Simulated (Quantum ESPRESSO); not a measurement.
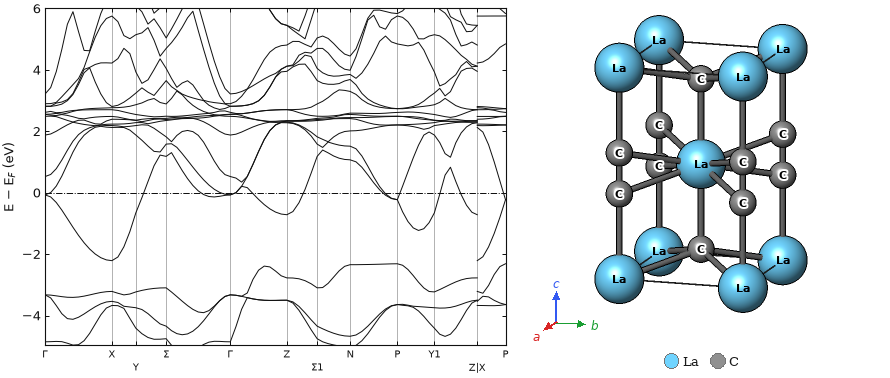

Band structure, beside the structure. Energies are counted from the Fermi level.

System: LaC2, space group I4/mmm (No. 139), 3 atoms in the primitive cell.

```cif
data_structure
_symmetry_space_group_name_H-M 'I4/mmm'
_symmetry_Int_Tables_number 139
_cell_length_a 3.9340
_cell_length_b 3.9340
_cell_length_c 6.5720
_cell_angle_alpha 90.000
_cell_angle_beta 90.000
_cell_angle_gamma 90.000
_cell_volume 101.71
loop_
_atom_site_label
_atom_site_type_symbol
_atom_site_symmetry_multiplicity
_atom_site_Wyckoff_symbol
_atom_site_fract_x
_atom_site_fract_y
_atom_site_fract_z
_atom_site_occupancy
La1 La 2 a 0.00000 0.00000 0.00000 1
C1 C 4 e 0.50000 0.50000 0.09700 1
```

Computed with Quantum ESPRESSO 7.5: PBE, JTH 2.0 PBE, no spin polarisation, no spin-orbit coupling, 8×8×8 k mesh, 680 eV cutoff, Fermi-Dirac smearing of 0.05 eV.

> Does this material conduct, going by its bands?

A metal: 2 bands cross the Fermi level along this path.

> On which lines of the path do bands cross the Fermi level?

Bands cross the Fermi level on Γ–X, Y–Σ, Σ–Γ, Γ–Z, Z–Σ1, N–P, P–Y1, Y1–Z and X–P, and not on X–Y and Σ1–N.

Spin-orbit coupling is left out, which matters for La. The k mesh is thin for a metal, so its Fermi level is uncertain by some hundredths of an eV. Bands are joined in order of energy, so crossings between the computed points show as kinks or gaps. In reduced coordinates of the cell that was run, X is (0.5, −0.5, 0), Y is (0.5, −0.5, 0.179), Σ is (0.34, −0.34, 0.34), Z is (0.5, 0.5, −0.5), Σ1 is (0.66, 0.34, −0.34), N is (0.5, 0, 0), P is (0.75, −0.25, −0.25) and Y1 is (0.821, 0.179, −0.5).

Run time: the Quantum ESPRESSO run behind this (3 atoms in its input) took 10 min on one thread of Arm Neoverse V1. The host was shared with other jobs.
